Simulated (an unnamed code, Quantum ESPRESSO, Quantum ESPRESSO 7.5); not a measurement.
**Charging Na(110), 5 layers**

How does the Fermi level of Na(110), 5 layers move as charge is added against a counter-electrode?

Method: plane-wave DFT, PBE, GBRV ultrasoft pseudopotentials (geometry by the unnamed code with PAW datasets; geometry under PBE), in Quantum ESPRESSO 7.5.

The experiments to compare with:

“Anisotropic work function of elemental crystals” (2019, arxiv:1902.07811) quotes from earlier work for Na (polycrystalline sample, no single face): work function, loosely compared (polycrystalline sample, no single face) 2.75 eV.

## 1. The starting structure

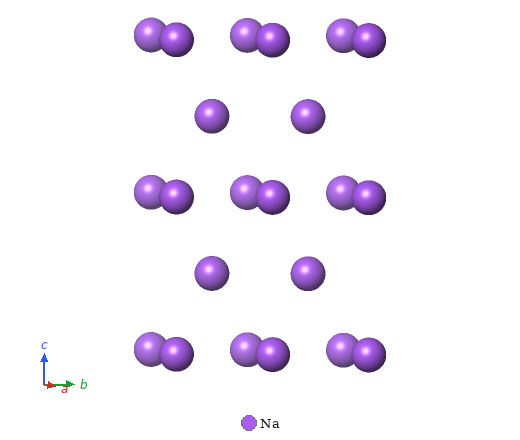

The cell as given, from the side, with the c axis up (sodium purple). 1×2×1 cells are drawn. Some periodic images of atoms are drawn too.

The cell holds 5 atoms: 5 Na. Cell: a = 3.663 Å, b = 3.663 Å, c = 26.964 Å, α = 90.0°, β = 90.0°, γ = 70.5°. It derives from Na. Vacuum lies along c.

## 2. Relaxation with the unnamed code

The geometry comes first, from a plane-wave PAW code, so that the later runs on this slab share one structure.

The input, input.yaml:

```yaml
crystal:
  lattice:
    - [2.9910616844, -2.115, 0.0]
    - [2.9910616844, 2.115, 0.0]
    - [0.0, 0.0, 26.9642467377]
  atoms:
    - { symbol: Na, position: [0.0, 0.0, 0.2781460974] }
    - { symbol: Na, position: [0.5, 0.5, 0.3890730487] }
    - { symbol: Na, position: [0.0, 0.0, 0.5] }
    - { symbol: Na, position: [0.5, 0.5, 0.6109269513] }
    - { symbol: Na, position: [0.0, 0.0, 0.7218539026] }
kpoints:
  mp_grid: { grid: [8, 8, 1] }
hamiltonian:
  xc: pbe
scf:
  occupations: { method: fermi_dirac, width: 0.1 }
  convergence: { dr2_threshold: 1.0e-08 }
efield:
  axis: 3
  dipole_correction: true
  ramp_position: 0.97
  ramp_width: 0.04
relax:
  f_tol: 0.01
  constraints: [{ sites: [0, 1, 2] }]
output:
  write_potential: true
  write_density: true
  volumetric_format: npy
```

Run with:

```sh
dft run input.yaml --threads 4 --pin off --max-ram 8192MiB --backend cpu --events-out ev --progress --plain --runs-dir out
```

Numbers of over 12 decimals in the logs are rounded to 6 here.

Output:

```text
Engine: dft, x86_64-unknown-linux-gnu
Pseudopotentials: kind: paw
Pseudopotential: Na, paw, valence charge 9, recommended cutoff 420 eV (normal), Na.paw
Functional definition: PBE
  parameter kappa = 0.804
  parameter beta = 0.066725
  exchange = pbe_x(kappa = kappa, mu = beta*pi^2/3)
  correlation = pbe_c(beta = beta)
Crystal: 5 atoms, lattice volume = 341.157 Å³
Basis set: ecut = 420 eV, 6633 PW (Γ), exchange–correlation on 50×50×384 points (8 copies of the dense FFT grid, shifted against one another)
Bands: 28, of which v1, the nominal top of the filled ones, is band 23 counted from 1 (22 counted from 0)
Symmetry: 4 space group operations
k-points: 21 of 64
Non-local potential: Na, projectors of the file, l = 0: 3, l = 1: 2, l = 2: 1
PAW form: soft (Blöchl's): semilocal exchange-correlation on the pseudo side does not see the compensation charge
PAW one-centre angular grid: Na, 110 points (default); XC on 64 Gauss nodes
Initial density: superposition of atomic densities (neutral atoms: chi_scale 0, normalization atom), corrected by the library's trained network
Initial wavefunctions: pseudopotential atomic-orbital guess
Functional: x = pbe(κ = 0.804, μ = 0.219515), c = pbe(β = 0.066725)
SCF iter   1: F=—  HF=-7431.835170 eV  |F-HF|=—  |Δ(HF+E_count)|=         —  Δρ=2.13e-3  dr2=8.24e-1  ethr=1.77e-3  p=-0.000 e·Å  D=-2.19e-4 V/Å  ΔV_dip=0.01 eV  dr2_dipole=4.20e-5  V_vac-E_F(+/−)=3.03/3.02 eV  ⟨swp⟩=7.9  Hψ=2690  notcnv=0
efield: sawtooth ramp at fractional position 0.9700 (set: `efield.ramp_position`, or a place that a band, a saddle search or an elastic batch's reference lends), width 0.0400; the density the first Hamiltonian is built on has a dipole p = -0.000 e·Å; the dipole correction subtracts the counter field D = -2.19e-4 V/Å, which shifts the + side's vacuum level by +0.01 eV against the − side's; the planar-averaged density in the ramp window peaks in size at 2.8e-5 e/Å³
preconditioner: auto → LDOS  [metal: Δε(μ)=0.093 eV  Ē_g=3.067 eV  σ=0.100 eV  W_gap=0.22  n_scr=36 (ndim 8)  ℏωp=4.5 eV  f_vac=0.411  D(μ)=2.63/eV (n_scr^D=10)  β→1.0]
SCF iter   2: F=—  HF=-7431.782146 eV  |F-HF|=—  |Δ(HF+E_count)|=   5.30e-2  Δρ=5.94e-4  dr2=1.47e-3  ethr=1.77e-3  p=0.000 e·Å  D=1.63e-5 V/Å  ΔV_dip=-0.00 eV  dr2_dipole=1.86e-6  V_vac-E_F(+/−)=2.86/2.86 eV  ⟨swp⟩=1.6  Hψ=775  notcnv=0
SCF iter   3: F=—  HF=-7431.782412 eV  |F-HF|=—  |Δ(HF+E_count)|=   2.65e-4  Δρ=3.89e-4  dr2=5.28e-4  ethr=3.26e-6  p=0.000 e·Å  D=9.31e-6 V/Å  ΔV_dip=-0.00 eV  dr2_dipole=1.15e-7  V_vac-E_F(+/−)=2.86/2.86 eV  ⟨swp⟩=2.0  Hψ=1078  notcnv=0
SCF iter   4: F=—  HF=-7431.782248 eV  |F-HF|=—  |Δ(HF+E_count)|=   1.64e-4  Δρ=9.40e-5  dr2=3.50e-5  ethr=1.17e-6  p=0.000 e·Å  D=1.34e-5 V/Å  ΔV_dip=-0.00 eV  dr2_dipole=9.76e-11  V_vac-E_F(+/−)=2.86/2.86 eV  ⟨swp⟩=2.0  Hψ=1008  notcnv=0
SCF iter   5: F=—  HF=-7431.782240 eV  |F-HF|=—  |Δ(HF+E_count)|=   7.45e-6  Δρ=1.62e-5  dr2=3.21e-6  ethr=7.79e-8  p=0.000 e·Å  D=1.49e-5 V/Å  ΔV_dip=-0.00 eV  dr2_dipole=3.42e-10  V_vac-E_F(+/−)=2.86/2.86 eV  ⟨swp⟩=2.0  Hψ=985  notcnv=0
SCF iter   6: F=—  HF=-7431.782302 eV  |F-HF|=—  |Δ(HF+E_count)|=   6.15e-5  Δρ=2.45e-6  dr2=1.06e-7  ethr=7.13e-9  p=0.000 e·Å  D=1.55e-5 V/Å  ΔV_dip=-0.00 eV  dr2_dipole=1.04e-11  V_vac-E_F(+/−)=2.86/2.86 eV  ⟨swp⟩=1.9  Hψ=653  notcnv=0
SCF iter   7: F=-7431.782302 eV  HF=-7431.782302 eV  |F-HF|=8.04e-9  |Δ(HF+E_count)|=   2.87e-8  Δρ=8.94e-7  dr2=8.34e-9  ethr=2.22e-11  p=0.000 e·Å  D=1.55e-5 V/Å  ΔV_dip=-0.00 eV  dr2_dipole=9.92e-12  V_vac-E_F(+/−)=2.86/2.86 eV  ⟨swp⟩=7.8  Hψ=3195  notcnv=0
SCF 1 converged in 7 iterations: F = -7431.782302 eV  dr2 = 8.34e-9
  greatest PAW one-centre occupation: 0.999 electrons in one spin orbital (limit 2), on the Na atom at site 4 (counted from 0), in its partial waves of l = 0
relax step   1: F+E_penalty+E_count = -7431.78230189 eV  Δ(F+E_penalty+E_count) = +0.000e0 eV  max|allowed force component| = 2.476e-2 eV/Å  Δτ_max = 0.0000 Å  (7 SCF iters, accepted)
Initial density: handed on by an earlier stage of this run
Initial wavefunctions: those handed on with the density
iter 1 solved again at ethr=1.03e-6 eV; its pass at ethr=3.10e-3 eV (dr2=4.62e-4 eV) is discarded
SCF iter   1: F=—  HF=-7431.782768 eV  |F-HF|=—  |Δ(HF+E_count)|=         —  Δρ=7.06e-5  dr2=3.85e-4  ethr=1.03e-6  p=0.000 e·Å  D=1.34e-5 V/Å  ΔV_dip=-0.00 eV  dr2_dipole=1.91e-5  V_vac-E_F(+/−)=2.86/2.86 eV  ⟨swp⟩=2.0  Hψ=1873  notcnv=0
efield: sawtooth ramp at fractional position 0.9700 (set: `efield.ramp_position`, or a place that a band, a saddle search or an elastic batch's reference lends), width 0.0400; the density the first Hamiltonian is built on has a dipole p = 0.000 e·Å; the dipole correction subtracts the counter field D = 1.34e-5 V/Å, which shifts the + side's vacuum level by -0.00 eV against the − side's; the planar-averaged density in the ramp window peaks in size at 1.9e-5 e/Å³
preconditioner: auto → LDOS  [metal: Δε(μ)=0.030 eV  Ē_g=3.000 eV  σ=0.100 eV  W_gap=0.07  n_scr=36 (ndim 8)  ℏωp=4.5 eV  f_vac=0.412  D(μ)=2.69/eV (n_scr^D=10)  β→1.0]
SCF iter   2: F=—  HF=-7431.782737 eV  |F-HF|=—  |Δ(HF+E_count)|=   3.10e-5  Δρ=1.71e-5  dr2=4.26e-6  ethr=8.56e-7  p=0.000 e·Å  D=1.78e-4 V/Å  ΔV_dip=-0.00 eV  dr2_dipole=1.59e-8  V_vac-E_F(+/−)=2.85/2.86 eV  ⟨swp⟩=1.2  Hψ=592  notcnv=0
SCF iter   3: F=—  HF=-7431.782784 eV  |F-HF|=—  |Δ(HF+E_count)|=   4.76e-5  Δρ=5.86e-6  dr2=4.66e-7  ethr=9.46e-9  p=0.000 e·Å  D=1.28e-4 V/Å  ΔV_dip=-0.00 eV  dr2_dipole=5.93e-9  V_vac-E_F(+/−)=2.85/2.85 eV  ⟨swp⟩=1.8  Hψ=646  notcnv=0
SCF iter   4: F=—  HF=-7431.782784 eV  |F-HF|=—  |Δ(HF+E_count)|=   1.72e-8  Δρ=3.51e-6  dr2=3.95e-8  ethr=1.04e-9  p=0.000 e·Å  D=1.13e-4 V/Å  ΔV_dip=-0.00 eV  dr2_dipole=3.69e-9  V_vac-E_F(+/−)=2.85/2.85 eV  ⟨swp⟩=2.0  Hψ=1004  notcnv=0
SCF iter   5: F=-7431.782784 eV  HF=-7431.782784 eV  |F-HF|=1.02e-8  |Δ(HF+E_count)|=   1.84e-9  Δρ=1.06e-6  dr2=8.99e-9  ethr=2.22e-11  p=0.000 e·Å  D=1.01e-4 V/Å  ΔV_dip=-0.00 eV  dr2_dipole=1.31e-9  V_vac-E_F(+/−)=2.85/2.85 eV  ⟨swp⟩=7.5  Hψ=3303  notcnv=0
SCF 2 converged in 5 iterations: F = -7431.782784 eV  dr2 = 8.99e-9
relax step   2: F+E_penalty+E_count = -7431.78278437 eV  Δ(F+E_penalty+E_count) = -4.825e-4 eV  max|allowed force component| = 2.088e-2 eV/Å  Δτ_max = 0.0241 Å  (5 SCF iters, accepted)
SCF iter   1: F=—  HF=-7431.783765 eV  |F-HF|=—  |Δ(HF+E_count)|=         —  Δρ=2.35e-4  dr2=6.72e-3  ethr=7.08e-5  p=0.000 e·Å  D=9.95e-5 V/Å  ΔV_dip=-0.00 eV  dr2_dipole=3.68e-3  V_vac-E_F(+/−)=2.85/2.86 eV  ⟨swp⟩=3.4  Hψ=1308  notcnv=0
efield: sawtooth ramp at fractional position 0.9700 (set: `efield.ramp_position`, or a place that a band, a saddle search or an elastic batch's reference lends), width 0.0400; the density the first Hamiltonian is built on has a dipole p = 0.000 e·Å; the dipole correction subtracts the counter field D = 9.95e-5 V/Å, which shifts the + side's vacuum level by -0.00 eV against the − side's; the planar-averaged density in the ramp window peaks in size at 2.1e-5 e/Å³
preconditioner: auto → LDOS  [metal: Δε(μ)=0.003 eV  Ē_g=3.021 eV  σ=0.100 eV  W_gap=0.01  n_scr=36 (ndim 8)  ℏωp=4.5 eV  f_vac=0.416  D(μ)=2.71/eV (n_scr^D=10)  β→1.0]
SCF iter   2: F=—  HF=-7431.783760 eV  |F-HF|=—  |Δ(HF+E_count)|=   4.69e-6  Δρ=1.08e-4  dr2=3.40e-3  ethr=1.49e-5  p=0.003 e·Å  D=1.37e-3 V/Å  ΔV_dip=-0.04 eV  dr2_dipole=2.80e-3  V_vac-E_F(+/−)=2.82/2.86 eV  ⟨swp⟩=1.1  Hψ=758  notcnv=0
SCF iter   3: F=—  HF=-7431.783671 eV  |F-HF|=—  |Δ(HF+E_count)|=   8.93e-5  Δρ=4.23e-5  dr2=3.48e-4  ethr=7.56e-6  p=0.001 e·Å  D=7.78e-4 V/Å  ΔV_dip=-0.02 eV  dr2_dipole=2.68e-4  V_vac-E_F(+/−)=2.83/2.86 eV  ⟨swp⟩=1.0  Hψ=588  notcnv=0
SCF iter   4: F=—  HF=-7431.783666 eV  |F-HF|=—  |Δ(HF+E_count)|=   4.47e-6  Δρ=1.17e-5  dr2=2.13e-5  ethr=7.74e-7  p=0.001 e·Å  D=3.83e-4 V/Å  ΔV_dip=-0.01 eV  dr2_dipole=1.67e-5  V_vac-E_F(+/−)=2.84/2.85 eV  ⟨swp⟩=1.0  Hψ=588  notcnv=0
SCF iter   5: F=—  HF=-7431.783625 eV  |F-HF|=—  |Δ(HF+E_count)|=   4.13e-5  Δρ=6.27e-6  dr2=1.54e-6  ethr=4.74e-8  p=0.001 e·Å  D=3.91e-4 V/Å  ΔV_dip=-0.01 eV  dr2_dipole=1.08e-6  V_vac-E_F(+/−)=2.84/2.85 eV  ⟨swp⟩=1.0  Hψ=588  notcnv=0
SCF iter   6: F=—  HF=-7431.783687 eV  |F-HF|=—  |Δ(HF+E_count)|=   6.21e-5  Δρ=2.16e-6  dr2=2.65e-8  ethr=3.42e-9  p=0.001 e·Å  D=3.87e-4 V/Å  ΔV_dip=-0.01 eV  dr2_dipole=2.26e-8  V_vac-E_F(+/−)=2.84/2.85 eV  ⟨swp⟩=2.0  Hψ=675  notcnv=0
SCF iter   7: F=-7431.783687 eV  HF=-7431.783687 eV  |F-HF|=2.00e-8  |Δ(HF+E_count)|=  9.24e-10  Δρ=2.70e-7  dr2=9.58e-9  ethr=2.22e-11  p=0.001 e·Å  D=3.78e-4 V/Å  ΔV_dip=-0.01 eV  dr2_dipole=1.21e-8  V_vac-E_F(+/−)=2.84/2.85 eV  ⟨swp⟩=7.9  Hψ=3161  notcnv=0
SCF 3 converged in 7 iterations: F = -7431.783687 eV  dr2 = 9.58e-9
relax step   3: F+E_penalty+E_count = -7431.78368690 eV  Δ(F+E_penalty+E_count) = -9.025e-4 eV  max|allowed force component| = 4.892e-3 eV/Å  Δτ_max = 0.0729 Å  (7 SCF iters, accepted)
SCF iter   1: F=—  HF=-7431.783793 eV  |F-HF|=—  |Δ(HF+E_count)|=         —  Δρ=1.29e-4  dr2=1.92e-3  ethr=5.72e-5  p=0.001 e·Å  D=3.80e-4 V/Å  ΔV_dip=-0.01 eV  dr2_dipole=7.69e-4  V_vac-E_F(+/−)=2.84/2.85 eV  ⟨swp⟩=3.1  Hψ=1204  notcnv=0
efield: sawtooth ramp at fractional position 0.9700 (set: `efield.ramp_position`, or a place that a band, a saddle search or an elastic batch's reference lends), width 0.0400; the density the first Hamiltonian is built on has a dipole p = 0.001 e·Å; the dipole correction subtracts the counter field D = 3.80e-4 V/Å, which shifts the + side's vacuum level by -0.01 eV against the − side's; the planar-averaged density in the ramp window peaks in size at 1.8e-5 e/Å³
preconditioner: auto → LDOS  [metal: Δε(μ)=0.007 eV  Ē_g=3.017 eV  σ=0.100 eV  W_gap=0.02  n_scr=36 (ndim 8)  ℏωp=4.5 eV  f_vac=0.417  D(μ)=2.71/eV (n_scr^D=10)  β→1.0]
SCF iter   2: F=—  HF=-7431.783748 eV  |F-HF|=—  |Δ(HF+E_count)|=   4.48e-5  Δρ=4.56e-5  dr2=4.45e-4  ethr=4.27e-6  p=0.002 e·Å  D=8.32e-4 V/Å  ΔV_dip=-0.02 eV  dr2_dipole=3.30e-4  V_vac-E_F(+/−)=2.83/2.85 eV  ⟨swp⟩=1.0  Hψ=757  notcnv=0
SCF iter   3: F=—  HF=-7431.783735 eV  |F-HF|=—  |Δ(HF+E_count)|=   1.32e-5  Δρ=1.45e-5  dr2=1.40e-5  ethr=9.88e-7  p=0.001 e·Å  D=5.98e-4 V/Å  ΔV_dip=-0.02 eV  dr2_dipole=8.44e-6  V_vac-E_F(+/−)=2.83/2.85 eV  ⟨swp⟩=1.0  Hψ=588  notcnv=0
SCF iter   4: F=—  HF=-7431.783723 eV  |F-HF|=—  |Δ(HF+E_count)|=   1.24e-5  Δρ=6.49e-6  dr2=4.94e-7  ethr=3.10e-8  p=0.001 e·Å  D=4.93e-4 V/Å  ΔV_dip=-0.01 eV  dr2_dipole=2.25e-7  V_vac-E_F(+/−)=2.84/2.85 eV  ⟨swp⟩=1.7  Hψ=606  notcnv=0
SCF iter   5: F=—  HF=-7431.783786 eV  |F-HF|=—  |Δ(HF+E_count)|=   6.28e-5  Δρ=4.35e-6  dr2=8.23e-8  ethr=1.10e-9  p=0.001 e·Å  D=4.75e-4 V/Å  ΔV_dip=-0.01 eV  dr2_dipole=1.72e-8  V_vac-E_F(+/−)=2.84/2.85 eV  ⟨swp⟩=2.0  Hψ=996  notcnv=0
SCF iter   6: F=-7431.783786 eV  HF=-7431.783786 eV  |F-HF|=9.07e-9  |Δ(HF+E_count)|=   1.08e-8  Δρ=3.21e-7  dr2=4.52e-9  ethr=2.22e-11  p=0.001 e·Å  D=4.63e-4 V/Å  ΔV_dip=-0.01 eV  dr2_dipole=6.19e-9  V_vac-E_F(+/−)=2.84/2.85 eV  ⟨swp⟩=5.7  Hψ=3324  notcnv=0
SCF 4 converged in 6 iterations: F = -7431.783786 eV  dr2 = 4.52e-9
relax step   4: F+E_penalty+E_count = -7431.78378551 eV  Δ(F+E_penalty+E_count) = -9.861e-5 eV  max|allowed force component| = 3.538e-3 eV/Å  Δτ_max = 0.0391 Å  (6 SCF iters, accepted)
NSCF: frozen V_eff on 21 k-points
the band table was solved once a step of the walk had ended and its energy, with any forces and stress, was formed, with the checks that follow a solve (3146 applications of the Hamiltonian). They found nothing against the state; the energy, forces and stress were not computed again (output.eigenvalues in the input reference)
WARN: The output density's exchange-correlation potential varies sharply where the density is thin. Do not read a vacuum level from v_tot or v_xc, or from such a field of the output density. On a cell that repeats whose density bears no net charge and no dipole along the vacuum's axis use v_es (v_loc + v_h of the components); under efield.dipole_correction with no amplitude use v_es + v_field, which holds any externa [...]
SCF converged after 6 iterations
Free energy (F): -7431.783786 eV
Harris-Foulkes:  -7431.783786 eV  (|F-HF|=9.07e-9)
Internal energy: -7431.695655 eV  (E = F + TS)
E sigma→0 (E₀):  -7431.739720 eV
Entropy (-TS):   -0.088130 eV (-17.626 meV/atom)
Fermi energy:    -0.274807 eV
Dipole field:    D = 0.000382 V/Å  (p = 0.000719 e·Å, saw-weighted, corrected)
Work function:   Φ+ = 2.8383 eV   Φ− = 2.8487 eV
Levels:          The Fermi level and band energies are counted from a zero that moves with the ramp; work functions are not
--- Per-component energies (eV) ---
  E_band       = -1300.593672
  E_kinetic    = 600.363981
  E_local      = -21059.705043  (includes V_loc(G=0)·N_el)
  E_nonlocal   = 575.424571
  E_hartree    = 9514.328332
  E_xc         = -191.188428
  E_vxc        = -245.626134  (∫ρ·V_xc dr)
  E_paw        = -1315.847306  (= ΣΔE_a)
  E_vpaw       = -199.704453  (= ΣTr[D̂ρ^β])
  E_aug_tail   = -0.000152  (compensation charges beyond the density's cutoff)
  E_efield     = 0.000000  (sawtooth field / dipole correction)
  E_vefield    = -0.003944  (∫n·V_field dr)
  E_ewald      = 4444.928389
  E_smearing   = -0.088130  (= −TS)
  E_closure    = -0.000000  (closes the sum)
  Σ components = -7431.783786   (vs F -7431.783786, Δ=0.00e0)
--- Forces (eV/Å), atoms counted from 1 ---
  atom   1  Na     0.00000000     0.00000000     0.02513860
  atom   2  Na     0.00000000     0.00000000    -0.00551169
  atom   3  Na     0.00000000     0.00000000    -0.02216128
  atom   4  Na     0.00000000     0.00000000     0.00353803
  atom   5  Na     0.00000000     0.00000000    -0.00099565
  max |Σ_I F_I| component: 8.02e-6 eV/Å
--- Band table (eV; the first three rows and the last of 21) ---
  k-point 0: bands = [... 19 lower, -25.1839, -3.4192, -3.0454, -2.3943, -1.5140, -0.4657, 0.4560, 1.6496, ... 1 higher]
  k-point 1: bands = [... 19 lower, -25.1855, -3.2165, -2.8438, -2.1945, -1.3165, -0.2711, 0.6416, 1.8422, ... 1 higher]
  k-point 2: bands = [... 19 lower, -25.1868, -2.6130, -2.2436, -1.5995, -0.7284, 0.3068, 1.1990, 2.3800, ... 1 higher]
  k-point 20: bands = [... 19 lower, -25.1928, 0.5456, 0.8783, 1.0134, 1.3894, 1.4746, 2.0251, 2.3067, ... 1 higher]
--- Relaxed structure (4 steps of the walk, 4 accepted, 0 SCFs on fresh bases) ---
  F+E_penalty+E_count = -7431.78378551 eV   max|allowed force component| = 3.538e-3 eV/Å
  atoms:
    - { symbol: Na, position: [0.0, 0.0, 0.2781460974] }
    - { symbol: Na, position: [0.500000, 0.500000, 0.3890730487] }
    - { symbol: Na, position: [0.0, 0.0, 0.5] }
    - { symbol: Na, position: [0.500000, 0.500000, 0.608565] }
    - { symbol: Na, position: [0.0, 0.0, 0.716809] }
```

It took 9.1 s on 4 threads of Intel Xeon Platinum 8375C at 2.90GHz (Ice Lake), shared host; peak memory 0.66 GiB.

Step by step:

| step | energy less that of the first step (eV) | largest force component (eV/Å) |
| --- | --- | --- |
| 1 | 0.0000 | 0.0248 |
| 2 | -0.0005 | 0.0209 |
| 3 | -0.0014 | 0.0049 |
| 4 | -0.0015 | 0.0035 |

Forces are held to the 4 operations that the run works with; a distortion that breaks them can't arise in this run.

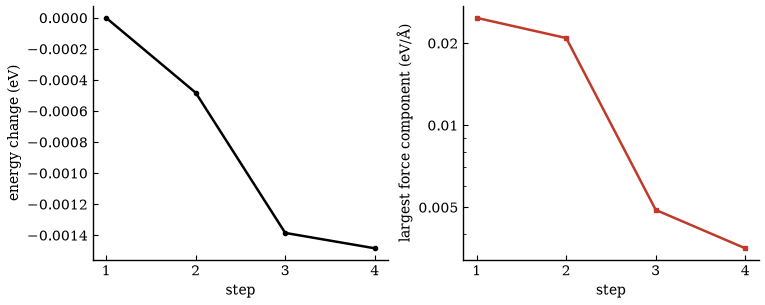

Energy and largest force along the relaxation.

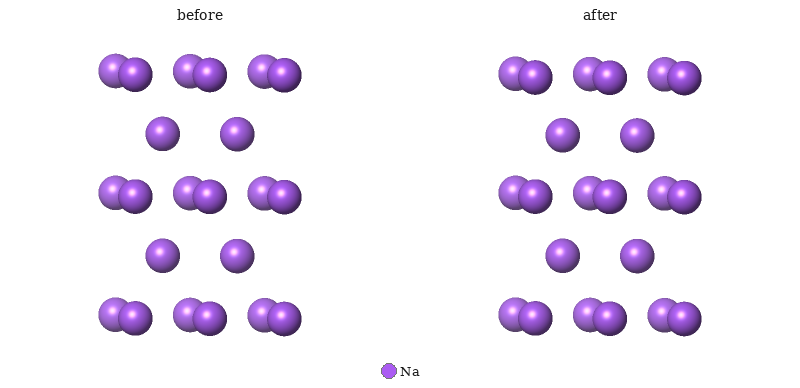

Before and after, at one scale.

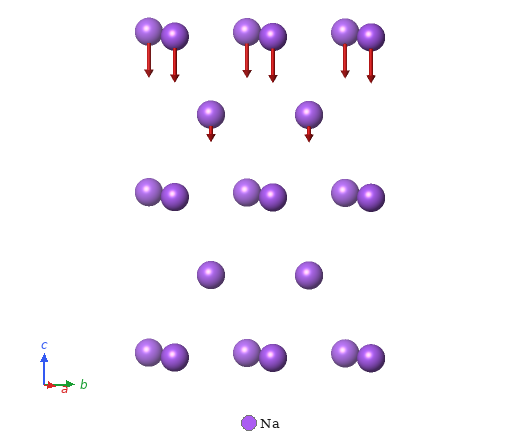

Displacements in the relaxation, exaggerated; the longest in the cell stands for 0.14 Å. 1×2×1 cells are drawn. Some periodic images of atoms are drawn too.

The atoms that moved most (Å):

| atom | dx | dy | dz | length |
| --- | --- | --- | --- | --- |
| Na5 | 0.000 | 0.000 | -0.136 | 0.136 |
| Na4 | 0.000 | 0.000 | -0.064 | 0.064 |

Final coordinates:

```xyz
5
Lattice="2.9911 -2.1150 0.0000 2.9911 2.1150 0.0000 0.0000 0.0000 26.9642" Properties=species:S:1:pos:R:3
Na    0.0000    0.0000    7.5000
Na    2.9911    0.0000   10.4911
Na    0.0000    0.0000   13.4821
Na    2.9911    0.0000   16.4095
Na    0.0000    0.0000   19.3282
```

 Held were the atoms numbered 1, 2 and 3; the forces quoted are those on the free ones.

Read from the output:

```
free energy                     : -7431.7838 eV
energy at zero smearing         : -7431.7397 eV
smearing term TS                : 0.08813 eV
Fermi energy                    : -0.2748 eV
symmetry operations             : 4
work function of the upper face : 2.838 eV
work function of the lower face : 2.849 eV
dipole along the normal         : 7.19e-4 e·Å
```

(Part 1 of 5 ends here.)

[Logs are printed without paths, hosts, clocks, repeated set-up lines and the standing remarks that a program may print on its own settings, such as how far it seeks lower states.]

[Hosts, paths, dates, database ids (printed as entryN), source tags and the programs' standing remarks are cut or masked in the printed files.]

[Maps of the electrostatic potential energy from the unnamed code leave out the sawtooth potential of an applied field or a dipole correction, so their vacuum need not be flat; planar profiles and work functions include it.]
